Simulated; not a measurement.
# ZrSe₂: electron bands

ZrSe₂, trigonal, space group P3̄m1 (No. 164), with a = 3.798 Å and c = 6.892 Å. The bands below were taken from a PBE calculation by the program (a plane-wave cutoff of 420 eV and 12 × 12 × 6 k-points). Dots are the computed points. Zero is the top of the valence band.

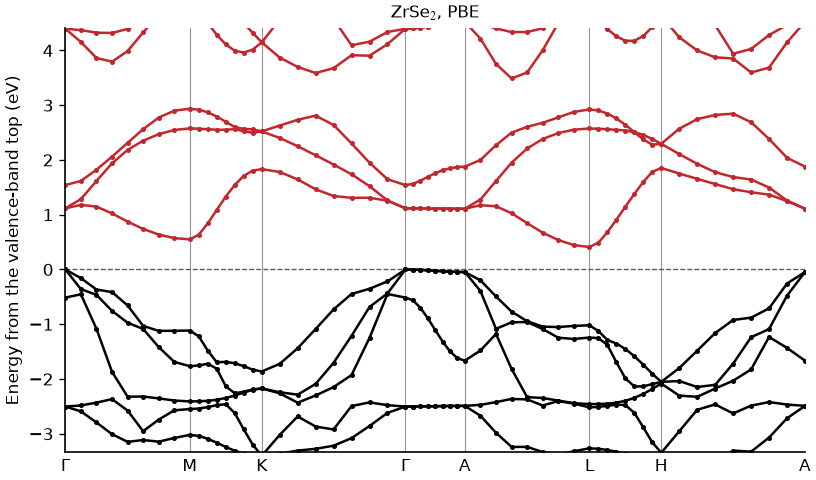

Along this path the valence-band top lies at Γ and the conduction-band bottom at L. That makes an indirect gap of 0.41 eV. Vertical transitions start at 1.12 eV, at Γ. Gaps from PBE tend to fall short of measured ones, often by a third or more. Spin–orbit coupling isn't included.

| point | highest filled (eV) | lowest empty (eV) | difference (eV) |
| --- | --- | --- | --- |
| Γ | 0.00 | 1.12 | 1.12 |
| M | −1.11 | 0.55 | 1.67 |
| K | −1.86 | 1.83 | 3.70 |
| A | −0.05 | 1.11 | 1.16 |
| L | −1.02 | 0.41 | 1.43 |
| H | −2.05 | 1.85 | 3.91 |

Run times and hardware (PBE, ZrSe2, 3 atoms, k-mesh 12×12×6, cutoff 420 eV), all on 4 threads of AMD EPYC 9R14 (Zen 4), shared host:

| run | dense mesh | wall time |
| --- | --- | --- |
| SCF | – | 2 s |
| SCF, dense-mesh levels and bands, from a saved state | 18×18×8 | 4.6 s |
